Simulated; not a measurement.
## Two runs on C

System: C (P1, 4 atoms in the cell).
Method of run 1: DFT LDA+D3(BJ), scalar-relativistic, plane waves, PAW, PAW set soft_1, no spin polarisation.

The structure derives from an entry of the Crystallography Open Database. Text and figures count atoms from 1; the logs count them from 0 in places.

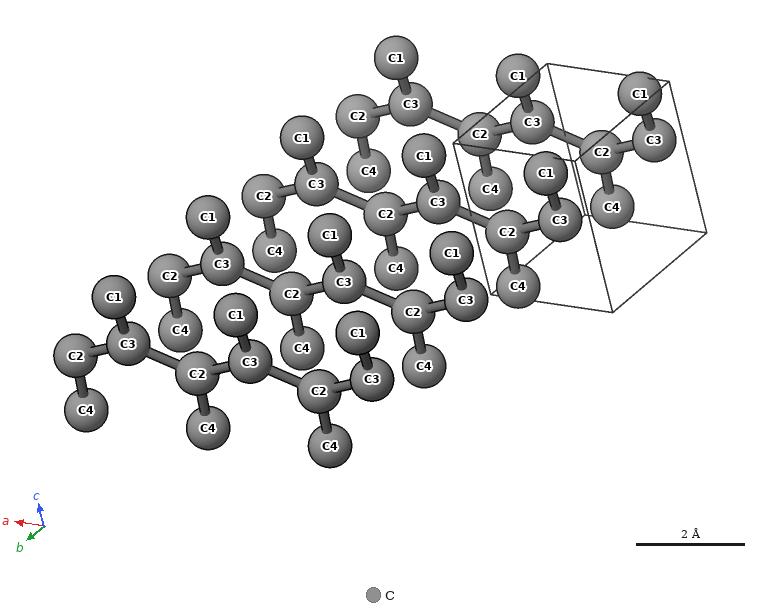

Fig. 1: The input geometry (ball-and-stick view of the cell of the calculation, repeated 3 × 3 × 1, seen at an oblique angle; atoms are numbered from 1 in the order of the input).

**The input, run 1**
```yaml
crystal:
  lattice:
    - [-1.2230445315, 2.1162144647, 0.0]
    - [-1.2230445315, 0.0, -3.1153734075]
    - [-3.6691335946, -2.1162144647, 0.0]
  atoms:
    - { symbol: C, position: [0.2418527404, 0.0338958647, 0.9082176861] }
    - { symbol: C, position: [0.7583807434, -0.0338958647, 0.4250378193] }
    - { symbol: C, position: [0.2495510206, 0.0011556457, 0.5831114574] }
    - { symbol: C, position: [0.7502154956, -0.0011556457, 0.0836330372] }
basis:
  ecutwfc: 520.0
kpoints:
  mp_grid: { grid: [18, 14, 12] }
hamiltonian:
  xc: lda
  pseudopotentials: { kind: paw, paw: { folder: soft_1 } }
  dispersion: d3bj
scf:
  occupations: { method: gaussian, width: 0.15 }
output:
  forces: true
  stress: true
  eigenvalues: true
```

Command:
```bash
dft run input.yaml --threads 4 --pin off --max-ram 8192MiB --backend cpu --events-out ev --progress --plain --runs-dir out
```

Hardware: 4 threads of Arm Neoverse V2, 24 GiB of memory available, shared host.

**Output, shortened to warnings, some set-up lines, iterations and results (run 1)**
```
Warning: [file] the record states the generating functional pbe (its physics header spells it `PBE`), which answers neither for hamiltonian.xc's functional nor for the lda family's — results may be inconsistent (PPs are generated against a specific XC)
Warning: the engine holds no damping parameters fitted to this dispersion correction and functional, so the run takes those fitted to pbe (hamiltonian.dispersion, under Limitations)
Basis set: ecut = 520 eV, 847 PW (Γ)
Symmetry: 1 space group operations
k-points: 1516 of 3024 (time reversal used)
Initial density: superposition of atomic densities (chi_scale 0.1, normalization cell)
[...]
SCF iter   1: F=—  HF=-974.856717 eV  |F-HF|=—  |Δ(HF+E_count)|=         —  Δρ=1.39e-1  dr2=5.23e0  ethr=3.10e-3  ⟨swp⟩=5.4  Hψ=101343  notcnv=0
SCF iter   2: F=—  HF=-973.435089 eV  |F-HF|=—  |Δ(HF+E_count)|=    1.42e0  Δρ=8.03e-2  dr2=2.06e0  ethr=3.10e-3  ⟨swp⟩=2.2  Hψ=46774  notcnv=0
SCF iter   3: F=—  HF=-972.446966 eV  |F-HF|=—  |Δ(HF+E_count)|=   9.88e-1  Δρ=7.33e-3  dr2=7.11e-3  ethr=3.10e-3  ⟨swp⟩=3.3  Hψ=51148  notcnv=0
SCF iter   4: F=—  HF=-972.448494 eV  |F-HF|=—  |Δ(HF+E_count)|=   1.53e-3  Δρ=6.56e-4  dr2=8.76e-5  ethr=4.44e-5  ⟨swp⟩=2.0  Hψ=37239  notcnv=0
SCF iter   5: F=—  HF=-972.448512 eV  |F-HF|=—  |Δ(HF+E_count)|=   1.80e-5  Δρ=1.14e-4  dr2=4.24e-6  ethr=5.48e-7  ⟨swp⟩=2.5  Hψ=28927  notcnv=0
SCF iter   6: F=-972.448511 eV  HF=-972.448511 eV  |F-HF|=7.40e-9  |Δ(HF+E_count)|=   1.21e-6  Δρ=1.31e-5  dr2=3.18e-8  ethr=6.25e-10  ⟨swp⟩=5.4  Hψ=120305  notcnv=0
SCF 1 converged in 6 iterations: F = -972.448511 eV  dr2 = 3.18e-8
SCF converged after 6 iterations
Free energy (F): -972.448511 eV
Harris-Foulkes:  -972.448511 eV  (|F-HF|=7.40e-9)
Internal energy: -972.447659 eV  (E = F + TS)
E sigma→0 (E₀):  -972.448085 eV
Entropy (-TS):   -0.000852 eV (-0.213 meV/atom)
Fermi energy:    7.841756 eV
--- Per-component energies (eV) ---
  E_band       = -20.853502
  E_kinetic    = 356.008058
  E_local      = -515.965762  (includes V_loc(G=0)·N_el)
  E_nonlocal   = 98.461649
  E_hartree    = 153.195056
  E_xc         = -186.575666
  E_vxc        = -230.753090  (∫ρ·V_xc dr)
  E_paw        = -370.772559  (= ΣΔE_a)
  E_vpaw       = -34.992195  (= ΣTr[D̂ρ^β])
  E_aug_tail   = -0.000005  (compensation charges beyond the density's cutoff)
  E_ewald      = -506.366486
  E_disp       = -0.683275  (pairwise vdW)
  E_core_change = 0.251330  (= ΣΔE_core)
  E_smearing   = -0.000852  (= −TS)
  E_closure    = 0.000000  (closes the sum)
  Σ components = -972.448511   (vs F -972.448511, Δ=0.00e0)
--- Forces (eV/Å), atoms counted from 1 ---
  atom   1  C     -0.04271404    -0.05167864     1.50040083
  atom   2  C     -0.05784071    -0.04607020    -1.50209088
  atom   3  C      0.05116521     0.05103561     0.46885004
  atom   4  C      0.04939190     0.04671638    -0.46717030
  max |Σ_I F_I| component: 1.03e-5 eV/Å
--- Stress (GPa, compression-positive) ---
       -1.952860      -0.605006      -0.206432
       -0.605006      -1.689614      -0.050769
       -0.206432      -0.050769      -1.272197
  P = ⅓ Tr σ = -1.6382 GPa (-16.382 kbar)
```

For run 2 the input was changed thus:
```diff
-    - { symbol: C, position: [0.2418527404, 0.0338958647, 0.9082176861] }
-    - { symbol: C, position: [0.7583807434, -0.0338958647, 0.4250378193] }
-    - { symbol: C, position: [0.2495510206, 0.0011556457, 0.5831114574] }
-    - { symbol: C, position: [0.7502154956, -0.0011556457, 0.0836330372] }
+    - { symbol: C, position: [0.2473620747, 0.0112986216, 0.9138243972] }
+    - { symbol: C, position: [0.7528714091, -0.0112986216, 0.4194311082] }
+    - { symbol: C, position: [0.2497725123, 0.0003852152, 0.5832853173] }
+    - { symbol: C, position: [0.7499940039, -0.0003852152, 0.0834591773] }
```

Predict how the results change.

With the same functional and potentials, run 2 lies 35.7 meV per atom lower. The pressure goes from −1.64 to −0.18 GPa. The largest force goes from 1.504 to 0.503 eV/Å. The number of SCF iterations is the same.

**Output, shortened to warnings, some set-up lines, iterations and results (run 2)**
```
Warning: [file] the record states the generating functional pbe (its physics header spells it `PBE`), which answers neither for hamiltonian.xc's functional nor for the lda family's — results may be inconsistent (PPs are generated against a specific XC)
Warning: the engine holds no damping parameters fitted to this dispersion correction and functional, so the run takes those fitted to pbe (hamiltonian.dispersion, under Limitations)
Basis set: ecut = 520 eV, 847 PW (Γ)
Symmetry: 1 space group operations
k-points: 1516 of 3024 (time reversal used)
Initial density: superposition of atomic densities (chi_scale 0.1, normalization cell)
[...]
SCF iter   1: F=—  HF=-975.043835 eV  |F-HF|=—  |Δ(HF+E_count)|=         —  Δρ=1.40e-1  dr2=5.31e0  ethr=3.10e-3  ⟨swp⟩=5.4  Hψ=101248  notcnv=0
SCF iter   2: F=—  HF=-973.594164 eV  |F-HF|=—  |Δ(HF+E_count)|=    1.45e0  Δρ=8.09e-2  dr2=2.09e0  ethr=3.10e-3  ⟨swp⟩=2.2  Hψ=46849  notcnv=0
SCF iter   3: F=—  HF=-972.589650 eV  |F-HF|=—  |Δ(HF+E_count)|=    1.00e0  Δρ=7.38e-3  dr2=7.16e-3  ethr=3.10e-3  ⟨swp⟩=3.4  Hψ=50762  notcnv=0
SCF iter   4: F=—  HF=-972.591175 eV  |F-HF|=—  |Δ(HF+E_count)|=   1.52e-3  Δρ=6.36e-4  dr2=8.15e-5  ethr=4.48e-5  ⟨swp⟩=2.1  Hψ=37220  notcnv=0
SCF iter   5: F=—  HF=-972.591195 eV  |F-HF|=—  |Δ(HF+E_count)|=   1.97e-5  Δρ=4.65e-5  dr2=5.47e-7  ethr=5.09e-7  ⟨swp⟩=2.3  Hψ=26743  notcnv=0
SCF iter   6: F=-972.591195 eV  HF=-972.591195 eV  |F-HF|=2.57e-8  |Δ(HF+E_count)|=   7.24e-8  Δρ=9.39e-6  dr2=3.29e-8  ethr=6.25e-10  ⟨swp⟩=7.4  Hψ=112638  notcnv=0
SCF 1 converged in 6 iterations: F = -972.591195 eV  dr2 = 3.29e-8
SCF converged after 6 iterations
Free energy (F): -972.591195 eV
Harris-Foulkes:  -972.591195 eV  (|F-HF|=2.57e-8)
Internal energy: -972.590374 eV  (E = F + TS)
E sigma→0 (E₀):  -972.590784 eV
Entropy (-TS):   -0.000820 eV (-0.205 meV/atom)
Fermi energy:    7.846117 eV
--- Per-component energies (eV) ---
  E_band       = -21.526247
  E_kinetic    = 356.666909
  E_local      = -520.325076  (includes V_loc(G=0)·N_el)
  E_nonlocal   = 98.567682
  E_hartree    = 154.816416
  E_xc         = -186.743340
  E_vxc        = -230.969262  (∫ρ·V_xc dr)
  E_paw        = -370.869561  (= ΣΔE_a)
  E_vpaw       = -35.099921  (= ΣTr[D̂ρ^β])
  E_aug_tail   = -0.000006  (compensation charges beyond the density's cutoff)
  E_ewald      = -504.272949
  E_disp       = -0.681778  (pairwise vdW)
  E_core_change = 0.251330  (= ΣΔE_core)
  E_smearing   = -0.000820  (= −TS)
  E_closure    = 0.000000  (closes the sum)
  Σ components = -972.591195   (vs F -972.591195, Δ=0.00e0)
--- Forces (eV/Å), atoms counted from 1 ---
  atom   1  C     -0.00118010    -0.02446903     0.50247468
  atom   2  C     -0.00640061    -0.02213247    -0.50271771
  atom   3  C      0.00444116     0.02367480     0.15195347
  atom   4  C      0.00313773     0.02292727    -0.15173038
  max |Σ_I F_I| component: 1.99e-5 eV/Å
--- Stress (GPa, compression-positive) ---
       -0.079786      -0.087657      -0.023897
       -0.087657      -0.326124      -0.005221
       -0.023897      -0.005221      -0.146351
  P = ⅓ Tr σ = -0.1841 GPa (-1.841 kbar)
```

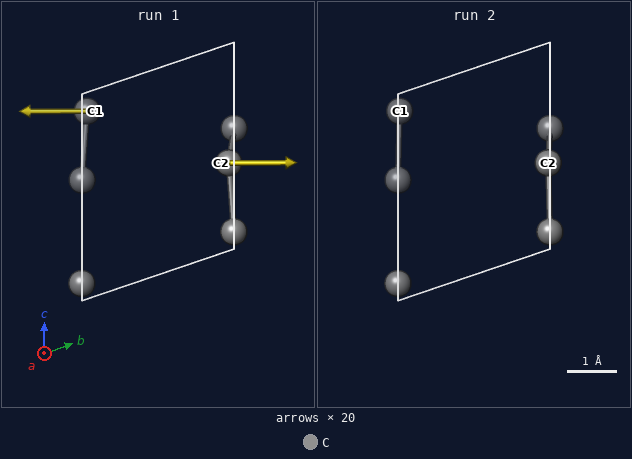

Fig. 2: The two input geometries at one scale (ball-and-stick view of the cell of the calculation, along the a axis). The yellow arrows on the first give the shifts of the atoms relative to the cell, with their mean removed, magnified 20 times. The largest moves, 0.070 Å, are those of C atoms. (The mean shift of all atoms is removed.) The cell doesn't change.

**The two runs side by side**

| quantity | run 1 | run 2 |
| --- | --- | --- |
| outcome | converged | converged |
| free energy per atom (eV) | −243.1121 | −243.1478 |
| gap on the mesh (eV) | 0.00 | 0.00 |
| pressure (GPa) | −1.64 | −0.18 |
| largest force (eV/Å) | 1.504 | 0.503 |
| SCF iterations | 6 | 6 |
| irreducible k-points | 1516 | 1516 |
| plane waves at Γ | 847 | 847 |
| wall time (shared host) | 18 s | 17 s |

For both runs: Warnings: the PAW datasets were made with another functional; the dispersion correction has no parameters fitted for this combination and takes those fitted for PBE.
